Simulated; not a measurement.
# C₂H₈BrGaGeOZn: single points with varied inputs

How do the results and run time of C₂H₈BrGaGeOZn respond when the settings are drawn wide?

The runs use an electronic-structure code, Gaussian basis; the settings change from run to run.

**1. The molecule**

The geometry comes from an earlier relaxation with PBE0-D4 in a triple-zeta def2 set; it is a stationary point, not always the lowest conformer.

SMILES `[CH3][GeH2][Ga]([CH2]O)[Zn][Br]`, 15 atoms, charge 0, spin multiplicity 1.

Atoms are counted from 1 here; the program's logs count them from 0.

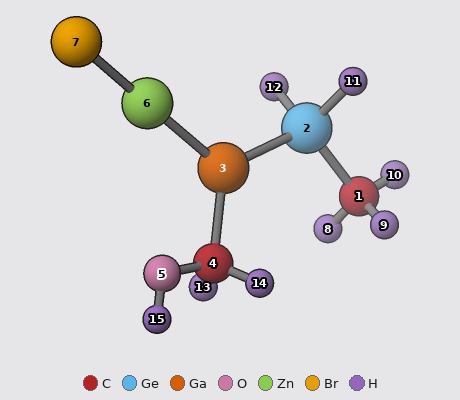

The geometry (carbon red, germanium blue, gallium orange, oxygen pink, zinc green, bromine amber, hydrogen purple); atoms are numbered from 1 in the order of the file.

**2. RPBE/def2-TZVPD**

Set apart from the defaults: multiplicity 3.

The input, in.yaml:

```yaml
crystal:
  periodic: [false, false, false]
  atoms:
    - {symbol: C, position_ang: [0.460099, -2.413632, -1.360614]}
    - {symbol: Ge, position_ang: [1.555997, -1.020680, -0.511173]}
    - {symbol: Ga, position_ang: [0.275862, 0.823201, 0.486170]}
    - {symbol: C, position_ang: [-1.715524, 0.815358, 0.382875]}
    - {symbol: O, position_ang: [-2.208153, 1.979457, 1.028043]}
    - {symbol: Zn, position_ang: [1.167061, 2.764726, 1.645720]}
    - {symbol: Br, position_ang: [2.018684, 4.577333, 2.729057]}
    - {symbol: H, position_ang: [-0.139817, -1.985481, -2.164582]}
    - {symbol: H, position_ang: [-0.210910, -2.865953, -0.629413]}
    - {symbol: H, position_ang: [1.098420, -3.193255, -1.778278]}
    - {symbol: H, position_ang: [2.438107, -1.678580, 0.575679]}
    - {symbol: H, position_ang: [2.536455, -0.452040, -1.563647]}
    - {symbol: H, position_ang: [-2.016177, 0.772321, -0.675153]}
    - {symbol: H, position_ang: [-2.091759, -0.106360, 0.852580]}
    - {symbol: H, position_ang: [-3.168345, 1.983597, 0.982716]}
basis:
  gaussian: {orbitals: def2-TZVPD}
magnetization: {spin_polarized: true, initial_magnetization: 2}
hamiltonian: {xc: {name: RPBE}}
output: {forces: true}
```

Command:

```console
$ dft run in.yaml --threads 5 --pin off --events-out ev --progress --plain --max-ram 66560MiB --backend cuda --devices 0, --max-vram 37GiB
```

The log of the run:

```text
Functional definition: RPBE
  name "RPBE"
  cite "Hammer, Hansen & Nørskov, Phys. Rev. B 59, 7413 (1999) doi:10.1103/PhysRevB.59.7413"
  cite "Perdew, Burke & Ernzerhof, Phys. Rev. Lett. 77, 3865 (1996) doi:10.1103/PhysRevLett.77.3865"
  parameter kappa = 0.804
  parameter beta = 0.06672455060314922
  exchange = rpbe_x(kappa = kappa, mu = beta*pi^2/3)
  correlation = pbe_c(beta = beta)
2573 factors; their error is unknown
mean field evaluation 1: about -231582.1636 eV, gradient 7.8e1 eV
mean field evaluation 2: about -231335.7365 eV, gradient 2.1e2 eV
mean field evaluation 4: about -231601.0040 eV, gradient 2.3e1 eV
mean field evaluation 8: about -231604.1977 eV, gradient 5.1e0 eV
mean field evaluation 16: about -231604.4680 eV, gradient 5.8e-2 eV
mean field evaluation 32: about -231604.3804 eV, gradient 1.3e-4 eV
mean field evaluation 64: about -231601.9160 eV, gradient 4.3e0 eV
mean field -231604.38041385 eV, -8511.3039931215 hartree, gradient 6.1e-6 eV, S^2 2.004776; 6 other end points of the search recorded, 0 dependent functions left out
the calculation of the forces begins
reference -231604.38050654 eV, -8511.3039965278 hartree; 79, 77 occupied and 323, 325 virtual orbitals, 2573 factors
Total energy: -231604.38050654 eV, -8511.3039965278 hartree
Atom 0 at     0.460099    -2.413632    -1.360614 Å, force    -0.566800     0.094251     0.026858 eV/Å
Atom 1 at     1.555997    -1.020680    -0.511173 Å, force     1.031399     0.050500     0.077457 eV/Å
Atom 2 at     0.275862     0.823201     0.486170 Å, force    -0.209054    -0.300189    -0.181183 eV/Å
Atom 3 at    -1.715524     0.815358     0.382875 Å, force    -0.249594    -0.149478    -0.097692 eV/Å
Atom 4 at    -2.208153     1.979457     1.028043 Å, force     0.174278     0.620539     0.365548 eV/Å
Atom 5 at     1.167061     2.764726     1.645720 Å, force     0.104062    -0.137835    -0.074342 eV/Å
Atom 6 at     2.018684     4.577333     2.729057 Å, force     0.064397     0.167040     0.099282 eV/Å
Atom 7 at    -0.139817    -1.985481    -2.164582 Å, force    -0.153294     0.076485    -0.206691 eV/Å
Atom 8 at    -0.210910    -2.865953    -0.629413 Å, force    -0.170593    -0.133821     0.159836 eV/Å
Atom 9 at     1.098420    -3.193255    -1.778278 Å, force     0.339914    -0.111915    -0.048233 eV/Å
Atom 10 at     2.438107    -1.678580     0.575679 Å, force     0.130093    -0.129565     0.164462 eV/Å
Atom 11 at     2.536455    -0.452040    -1.563647 Å, force     0.146328     0.070799    -0.185391 eV/Å
Atom 12 at    -2.016177     0.772321    -0.675153 Å, force    -0.002775     0.067306    -0.287515 eV/Å
Atom 13 at    -2.091759    -0.106360     0.852580 Å, force    -0.026707    -0.213348     0.201167 eV/Å
Atom 14 at    -3.168345     1.983597     0.982716 Å, force    -0.611655     0.029231    -0.013563 eV/Å
Dipole moment:    -0.450606    -0.677465    -0.411258 e Å
```

Wall time 36 s (1 × H100 (card shared with other runs) with 5 threads of AMD EPYC 7R13, shared host).

Largest force 1.036 eV/Å, dipole 4.38 D, ⟨S²⟩ 2.005.

**3. RPA/aug-cc-pVTZ**

This run has charge -1, multiplicity 2, coordinates scaled by 0.96, density fitting with def2-universal-jkfit, relativity set to scalar.

The input, in.yaml:

```yaml
crystal:
  periodic: [false, false, false]
  atoms:
    - {symbol: C, position_ang: [0.441695, -2.317087, -1.306189]}
    - {symbol: Ge, position_ang: [1.493757, -0.979853, -0.490726]}
    - {symbol: Ga, position_ang: [0.264827, 0.790273, 0.466724]}
    - {symbol: C, position_ang: [-1.646903, 0.782743, 0.367560]}
    - {symbol: O, position_ang: [-2.119827, 1.900278, 0.986921]}
    - {symbol: Zn, position_ang: [1.120379, 2.654137, 1.579891]}
    - {symbol: Br, position_ang: [1.937936, 4.394239, 2.619895]}
    - {symbol: H, position_ang: [-0.134224, -1.906062, -2.077999]}
    - {symbol: H, position_ang: [-0.202473, -2.751315, -0.604236]}
    - {symbol: H, position_ang: [1.054483, -3.065525, -1.707147]}
    - {symbol: H, position_ang: [2.340582, -1.611437, 0.552652]}
    - {symbol: H, position_ang: [2.434997, -0.433959, -1.501101]}
    - {symbol: H, position_ang: [-1.935530, 0.741428, -0.648147]}
    - {symbol: H, position_ang: [-2.008089, -0.102106, 0.818477]}
    - {symbol: H, position_ang: [-3.041611, 1.904253, 0.943407]}
basis:
  gaussian: {orbitals: aug-cc-pVTZ, fitting: {mean_field: def2-universal-jkfit}}
total_charge: -1
magnetization: {spin_polarized: true, initial_magnetization: 1}
hamiltonian: {xc: {name: HSE06}, pseudopotentials: {relativity: scalar}}
correlation: {method: rpa}
```

Launched as before.

The log of the run:

```text
Functional definition: HSE06
  name "HSE06"
  cite "Heyd, Scuseria & Ernzerhof, J. Chem. Phys. 118, 8207 (2003) doi:10.1063/1.1564060"
  cite "Krukau, Vydrov, Izmaylov & Scuseria, J. Chem. Phys. 125, 224106 (2006) doi:10.1063/1.2404663"
  cite "Heyd & Scuseria, J. Chem. Phys. 120, 7274 (2004) doi:10.1063/1.1668634"
  cite "Ernzerhof & Perdew, J. Chem. Phys. 109, 3313 (1998) doi:10.1063/1.476928"
  cite "Perdew, Burke & Ernzerhof, Phys. Rev. Lett. 77, 3865 (1996) doi:10.1103/PhysRevLett.77.3865"
  parent pbe
  parameter a = 0.25
  parameter omega = 0.11/bohr
  # The whole range is PBE's own exchange, as in plane waves. The composition of these papers is wPBEh.
  exchange = pbe_x - a*pbe_x_sr(omega) + a*exact_x_sr(omega)
  correlation = pbe_c
1433 factors; integrals over basis functions are off by at most 1.0e0 eV
1433 factors; integrals over basis functions are off by at most 5.6e-6 eV
mean field evaluation 1: about -233487.8635 eV, gradient 5.5e1 eV
mean field evaluation 2: about -233487.8625 eV, gradient 5.5e1 eV
mean field evaluation 4: about -233498.8049 eV, gradient 1.6e1 eV
mean field evaluation 8: about -233499.5295 eV, gradient 2.0e-1 eV
mean field evaluation 16: about -233499.5294 eV, gradient 3.3e-4 eV
mean field evaluation 32: about -233498.0752 eV, gradient 6.0e-1 eV
mean field -233499.52938501 eV, -8580.9494332335 hartree, gradient 4.2e-6 eV, S^2 0.753872; 4 other end points of the search recorded, 0 dependent functions left out
35 core orbitals not correlated, not the lowest: weight in the atoms' cores, before any rotation towards them, 0.999 or more for the frozen orbitals, at most 0.000 for the correlated occupied ones
reference -233325.14765186 eV, -8574.5410227403 hartree; 44, 43 occupied and 513, 514 virtual orbitals, 1433 factors
Total energy: -233405.86907700 eV, -8577.5074803995 hartree
Relativity: scalar
```

Run time: 28 s. Hardware: 1 × H100 (card shared with other runs) with 5 threads of AMD EPYC 7R13, shared host; peak host memory 4.5 GiB.

⟨S²⟩ 0.754.

**4. PBE0/aug-cc-pVTZ**

Set apart from the defaults: multiplicity 3, restricted open-shell orbitals.

The input, in.yaml:

```yaml
crystal:
  periodic: [false, false, false]
  atoms:
    - {symbol: C, position_ang: [0.460099, -2.413632, -1.360614]}
    - {symbol: Ge, position_ang: [1.555997, -1.020680, -0.511173]}
    - {symbol: Ga, position_ang: [0.275862, 0.823201, 0.486170]}
    - {symbol: C, position_ang: [-1.715524, 0.815358, 0.382875]}
    - {symbol: O, position_ang: [-2.208153, 1.979457, 1.028043]}
    - {symbol: Zn, position_ang: [1.167061, 2.764726, 1.645720]}
    - {symbol: Br, position_ang: [2.018684, 4.577333, 2.729057]}
    - {symbol: H, position_ang: [-0.139817, -1.985481, -2.164582]}
    - {symbol: H, position_ang: [-0.210910, -2.865953, -0.629413]}
    - {symbol: H, position_ang: [1.098420, -3.193255, -1.778278]}
    - {symbol: H, position_ang: [2.438107, -1.678580, 0.575679]}
    - {symbol: H, position_ang: [2.536455, -0.452040, -1.563647]}
    - {symbol: H, position_ang: [-2.016177, 0.772321, -0.675153]}
    - {symbol: H, position_ang: [-2.091759, -0.106360, 0.852580]}
    - {symbol: H, position_ang: [-3.168345, 1.983597, 0.982716]}
basis:
  gaussian: {orbitals: aug-cc-pVTZ}
magnetization: {spin_polarized: false, initial_magnetization: 2}
hamiltonian: {xc: {name: PBE0}}
output: {forces: true}
```

Same command.

The log of the run:

```text
Functional definition: PBE0
  name "PBE0"
  cite "Adamo & Barone, J. Chem. Phys. 110, 6158 (1999) doi:10.1063/1.478522"
  cite "Perdew, Burke & Ernzerhof, Phys. Rev. Lett. 77, 3865 (1996) doi:10.1103/PhysRevLett.77.3865"
  parent pbe
  parameter a = 0.25
  parameter kappa = 0.804
  parameter beta = 0.06672455060314922
  exchange = (1 - a)*pbe_x(kappa = kappa, mu = beta*pi^2/3) + a*exact_x
  correlation = pbe_c(beta = beta)
3279 factors; their error is unknown
mean field evaluation 1: about -231569.8533 eV, gradient 8.5e1 eV
mean field evaluation 2: about -231463.3626 eV, gradient 1.8e2 eV
mean field evaluation 4: about -231584.2547 eV, gradient 1.4e1 eV
mean field evaluation 8: about -231585.0882 eV, gradient 5.8e-1 eV
mean field evaluation 16: about -231585.8351 eV, gradient 3.1e-2 eV
mean field evaluation 32: about -231292.4614 eV, gradient 3.4e2 eV
mean field -231585.83508719 eV, -8510.6224649371 hartree, gradient 1.3e-5 eV, S^2 2.000000; 3 other end points of the search recorded, 0 dependent functions left out
the calculation of the forces begins
reference -231585.83516219 eV, -8510.6224676934 hartree; 79, 77 occupied and 513, 515 virtual orbitals, 3279 factors
Total energy: -231585.83516219 eV, -8510.6224676934 hartree
Atom 0 at     0.460099    -2.413632    -1.360614 Å, force    -0.480521     0.209343     0.096816 eV/Å
Atom 1 at     1.555997    -1.020680    -0.511173 Å, force     1.011554    -0.110561    -0.016028 eV/Å
Atom 2 at     0.275862     0.823201     0.486170 Å, force    -0.487166    -0.472004    -0.293881 eV/Å
Atom 3 at    -1.715524     0.815358     0.382875 Å, force    -0.250723     0.152354     0.075969 eV/Å
Atom 4 at    -2.208153     1.979457     1.028043 Å, force    -0.213854    -0.002800    -0.012354 eV/Å
Atom 5 at     1.167061     2.764726     1.645720 Å, force     0.206644     0.188703     0.118290 eV/Å
Atom 6 at     2.018684     4.577333     2.729057 Å, force    -0.120596    -0.244670    -0.146358 eV/Å
Atom 7 at    -0.139817    -1.985481    -2.164582 Å, force     0.015866    -0.031465     0.016896 eV/Å
Atom 8 at    -0.210910    -2.865953    -0.629413 Å, force     0.017886    -0.002506    -0.033783 eV/Å
Atom 9 at     1.098420    -3.193255    -1.778278 Å, force     0.160435     0.110121     0.070818 eV/Å
Atom 10 at     2.438107    -1.678580     0.575679 Å, force    -0.043758    -0.005601    -0.024151 eV/Å
Atom 11 at     2.536455    -0.452040    -1.563647 Å, force    -0.044937    -0.022112     0.004320 eV/Å
Atom 12 at    -2.016177     0.772321    -0.675153 Å, force     0.077827     0.106939     0.052283 eV/Å
Atom 13 at    -2.091759    -0.106360     0.852580 Å, force     0.077064     0.096357     0.071394 eV/Å
Atom 14 at    -3.168345     1.983597     0.982716 Å, force     0.074279     0.027901     0.019771 eV/Å
Dipole moment:    -0.460618    -0.678445    -0.412305 e Å
```

It took 27 s on 1 × H100 (card shared with other runs) with 5 threads of AMD EPYC 7R13, shared host; peak host memory 1.9 GiB.

Largest force 1.018 eV/Å, dipole 4.41 D.

**5. B2GP-PLYP/6-31G***

Options: coordinates scaled by 1.05, high accuracy, the search for lower states set to light.

The input, in.yaml:

```yaml
crystal:
  periodic: [false, false, false]
  atoms:
    - {symbol: C, position_ang: [0.483104, -2.534314, -1.428644]}
    - {symbol: Ge, position_ang: [1.633796, -1.071714, -0.536732]}
    - {symbol: Ga, position_ang: [0.289655, 0.864362, 0.510479]}
    - {symbol: C, position_ang: [-1.801300, 0.856126, 0.402018]}
    - {symbol: O, position_ang: [-2.318561, 2.078430, 1.079445]}
    - {symbol: Zn, position_ang: [1.225414, 2.902962, 1.728006]}
    - {symbol: Br, position_ang: [2.119618, 4.806199, 2.865510]}
    - {symbol: H, position_ang: [-0.146808, -2.084755, -2.272812]}
    - {symbol: H, position_ang: [-0.221455, -3.009251, -0.660883]}
    - {symbol: H, position_ang: [1.153341, -3.352918, -1.867192]}
    - {symbol: H, position_ang: [2.560012, -1.762509, 0.604463]}
    - {symbol: H, position_ang: [2.663278, -0.474642, -1.641829]}
    - {symbol: H, position_ang: [-2.116986, 0.810937, -0.708911]}
    - {symbol: H, position_ang: [-2.196347, -0.111678, 0.895209]}
    - {symbol: H, position_ang: [-3.326762, 2.082777, 1.031851]}
basis:
  gaussian: {orbitals: "6-31G*"}
hamiltonian: {xc: {name: B2GP-PLYP}}
accuracy: high
scf: {lower_state_search: light}
```

Command:

```console
$ dft run in.yaml --threads 5 --pin off --events-out ev --progress --plain --max-ram 66560MiB --backend cpu
```

The log of the run:

```text
Functional definition: B2GP-PLYP
  name "B2GP-PLYP"
  cite "Karton, Tarnopolsky, Lamère, Schatz & Martin, J. Phys. Chem. A 112, 12868 (2008) doi:10.1021/jp801805p"
  cite "Becke, Phys. Rev. A 38, 3098 (1988) doi:10.1103/PhysRevA.38.3098"
  cite "Lee, Yang & Parr, Phys. Rev. B 37, 785 (1988) doi:10.1103/PhysRevB.37.785"
  parameter a = 0.65
  parameter c = 0.36
  exchange = (1 - a)*b88_x + a*exact_x
  correlation = (1 - c)*lyp_c + c*(mp2_os + mp2_ss)
4041 factors; integrals over basis functions are off by at most 4.6e-8 eV
mean field evaluation 1: about -231500.6429 eV, gradient 4.4e1 eV
mean field evaluation 2: about -231500.7137 eV, gradient 4.4e1 eV
mean field evaluation 4: about -231505.4422 eV, gradient 3.6e0 eV
mean field evaluation 8: about -231505.4773 eV, gradient 4.9e-1 eV
mean field evaluation 16: about -231505.4777 eV, gradient 2.3e-4 eV
mean field -231505.47774464 eV, -8507.6693870666 hartree, gradient 2.6e-8 eV, S^2 0.000000; 0 other end points of the search recorded, 0 dependent functions left out
35 core orbitals not correlated, not the lowest: weight in the atoms' cores, before any rotation towards them, 1.000 or more for the frozen orbitals, at most 0.000 for the correlated occupied ones
reference -231505.47777271 eV, -8507.6693880982 hartree; 43, 43 occupied and 124, 124 virtual orbitals, 4041 factors
second order -47.51912132 eV of doubles, -0.00000000 eV of singles
Total energy: -231522.58465638 eV, -8508.2980544778 hartree
```

Wall time 25 s (5 threads of AMD EPYC 7R13, shared host); peak memory 1.6 GiB.

**6. B97M-V/aug-cc-pVDZ**

Options: atoms shaken by 0.08 Å, high accuracy.

The input, in.yaml:

```yaml
crystal:
  periodic: [false, false, false]
  atoms:
    - {symbol: C, position_ang: [0.345710, -2.450788, -1.401030]}
    - {symbol: Ge, position_ang: [1.533257, -0.939645, -0.451121]}
    - {symbol: Ga, position_ang: [0.296154, 0.988403, 0.462689]}
    - {symbol: C, position_ang: [-1.689597, 0.847513, 0.428288]}
    - {symbol: O, position_ang: [-2.328110, 2.042829, 1.044535]}
    - {symbol: Zn, position_ang: [1.097298, 2.680511, 1.571296]}
    - {symbol: Br, position_ang: [2.041947, 4.567274, 2.599142]}
    - {symbol: H, position_ang: [-0.165718, -2.012615, -2.151823]}
    - {symbol: H, position_ang: [-0.282960, -3.056414, -0.751154]}
    - {symbol: H, position_ang: [1.050794, -3.203878, -1.878416]}
    - {symbol: H, position_ang: [2.365987, -1.673074, 0.475317]}
    - {symbol: H, position_ang: [2.525655, -0.424198, -1.534538]}
    - {symbol: H, position_ang: [-1.979684, 0.726197, -0.544707]}
    - {symbol: H, position_ang: [-2.158805, -0.160752, 0.808710]}
    - {symbol: H, position_ang: [-3.157313, 2.032313, 0.813649]}
basis:
  gaussian: {orbitals: aug-cc-pVDZ}
hamiltonian: {xc: {name: B97M-V}}
accuracy: high
output: {forces: true}
```

Command:

```console
$ dft run in.yaml --threads 5 --pin off --events-out ev --progress --plain --max-ram 66560MiB --backend cuda --devices 0, --max-vram 37GiB
```

The log of the run:

```text
Functional definition: B97M-V
  name "B97M-V"
  cite "Mardirossian & Head-Gordon, J. Chem. Phys. 142, 074111 (2015) doi:10.1063/1.4907719"
  cite "Becke, J. Chem. Phys. 107, 8554 (1997) doi:10.1063/1.475007"
  cite "Vydrov & Van Voorhis, J. Chem. Phys. 133, 244103 (2010) doi:10.1063/1.3521275"
  # Of w^i u^j: cxij and so on, Table III.
  parameter cx00 = 1.000
  parameter cx01 = 1.308
  parameter cx02 = 1.901
  parameter cx10 = 0.416
  parameter cx11 = 3.070
  parameter css00 = 1.000
  parameter css02 = -1.855
  parameter css10 = -5.668
  parameter css32 = -20.497
  parameter css42 = -20.364
  parameter cos00 = 1.000
  parameter cos01 = 1.573
  parameter cos03 = -6.298
  parameter cos10 = 2.535
  parameter cos32 = -6.427
  parameter b = 6.0
  parameter c = 0.01
  gx(w, u) = cx00 + cx01*u + cx02*u^2 + (cx10 + cx11*u)*w
  gss(w, u) = css00 + css02*u^2 + css10*w + (css32*w^3 + css42*w^4)*u^2
  gos(w, u) = cos00 + cos01*u + cos03*u^3 + cos10*w + cos32*w^3*u^2
  exchange = spin_sum(e_x_unif_s*gx(b97_w, b97_u_x))
  correlation = spin_sum(e_c_pw_mod_same_spin*gss(b97_w, b97_u_same))
      + integral(e_c_pw_mod_opposite_spin*gos(b97_w_opposite, b97_u_opposite)) + vv10(b, c)
6118 factors; integrals over basis functions are off by at most 4.6e-9 eV
mean field evaluation 1: about -231551.6090 eV, gradient 9.0e1 eV
mean field evaluation 2: about -231431.3461 eV, gradient 2.1e2 eV
mean field evaluation 4: about -231569.2717 eV, gradient 1.7e1 eV
mean field evaluation 8: about -231569.9296 eV, gradient 7.4e-1 eV
mean field evaluation 16: about -231569.9292 eV, gradient 7.0e-4 eV
mean field -231569.92922872 eV, -8510.0379354199 hartree, gradient 2.1e-8 eV, S^2 0.000000; 0 other end points of the search recorded, 0 dependent functions left out
the calculation of the forces begins
reference -231569.92924923 eV, -8510.0379361734 hartree; 78, 78 occupied and 230, 230 virtual orbitals, 6118 factors
Total energy: -231569.92924923 eV, -8510.0379361734 hartree
Atom 0 at     0.345710    -2.450788    -1.401030 Å, force     3.821953    -1.343948     2.401945 eV/Å
Atom 1 at     1.533257    -0.939645    -0.451121 Å, force    -1.975657    -0.528000    -2.193253 eV/Å
Atom 2 at     0.296154     0.988403     0.462689 Å, force    -1.231563    -2.477122    -0.793198 eV/Å
Atom 3 at    -1.689597     0.847513     0.428288 Å, force    -0.627544    -0.545951     3.406244 eV/Å
Atom 4 at    -2.328110     2.042829     1.044535 Å, force     7.941387    -1.250643     1.364850 eV/Å
Atom 5 at     1.097298     2.680511     1.571296 Å, force     1.399074     2.990117     1.608766 eV/Å
Atom 6 at     2.041947     4.567274     2.599142 Å, force    -0.328571    -0.666761    -0.304119 eV/Å
Atom 7 at    -0.165718    -2.012615    -2.151823 Å, force    -2.116731     1.519290    -2.623501 eV/Å
Atom 8 at    -0.282960    -3.056414    -0.751154 Å, force    -0.207400     0.342709     0.291059 eV/Å
Atom 9 at     1.050794    -3.203878    -1.878416 Å, force    -0.539749     0.964394     0.521686 eV/Å
Atom 10 at     2.365987    -1.673074     0.475317 Å, force     1.106604    -0.824669     1.464751 eV/Å
Atom 11 at     2.525655    -0.424198    -1.534538 Å, force    -0.109759    -0.030111    -0.026548 eV/Å
Atom 12 at    -1.979684     0.726197    -0.544707 Å, force    -0.886422     0.298173    -3.356498 eV/Å
Atom 13 at    -2.158805    -0.160752     0.808710 Å, force     1.004380     1.603194     0.200817 eV/Å
Atom 14 at    -3.157313     2.032313     0.813649 Å, force    -7.250002    -0.050671    -1.963000 eV/Å
Dipole moment:    -0.528232    -0.665377    -0.463875 e Å
```

Wall time 25 s (1 × H100 (card shared with other runs) with 5 threads of AMD EPYC 7R13, shared host); peak host memory 2 GiB.

Largest force 8.154 eV/Å, dipole 4.65 D.

(Continued in part 2 of 2.)
